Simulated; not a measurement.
# Second-order quadrupolar lines: ²⁵Mg in MgF₂

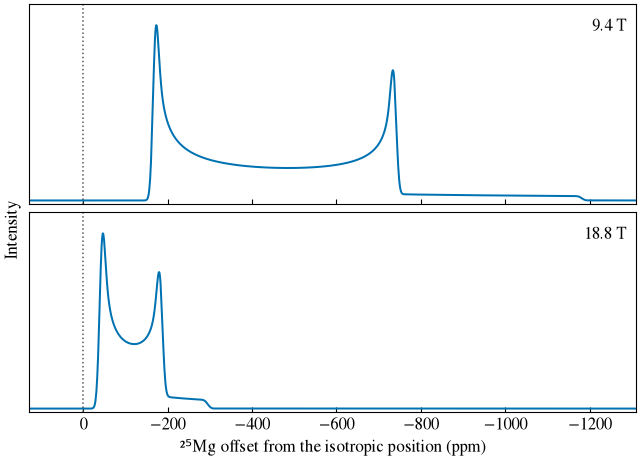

MgF₂ in the cubic space group Pa3̄. The field gradients at the nuclei come from a PBEsol calculation by the program. ²⁵Mg has spin 5/2. Drawn is its central transition under fast spinning, to second order in the quadrupolar coupling, with 14 ppm of broadening; dotted lines mark the isotropic shift.

| site | neighbours | atoms in the computed cell | C_Q (MHz) | η |
| --- | --- | --- | --- | --- |
| Mg | six F at 1.95 Å | 4 | 6.88 | 0.00 |

The steps and horns of the line aren't separate sites; they belong to crystallites turned differently against the field. The second-order effect pulls the line to the right of its isotropic position, the centre of gravity of Mg by 472.4 ppm at 9.4 T and by 118.1 ppm at 18.8 T. In ppm it falls with the square of the field, so the line also narrows by the same factor, 4.0. A first run gave the cell a pressure of 15 GPa, so it stands for a compressed form.

The run (SCF and fields at the nuclei, PBEsol, MgF2, 12 atoms, k-mesh 4×4×4, cutoff 420 eV) took 3.3 s on 4 threads of Arm Neoverse V1, shared host.
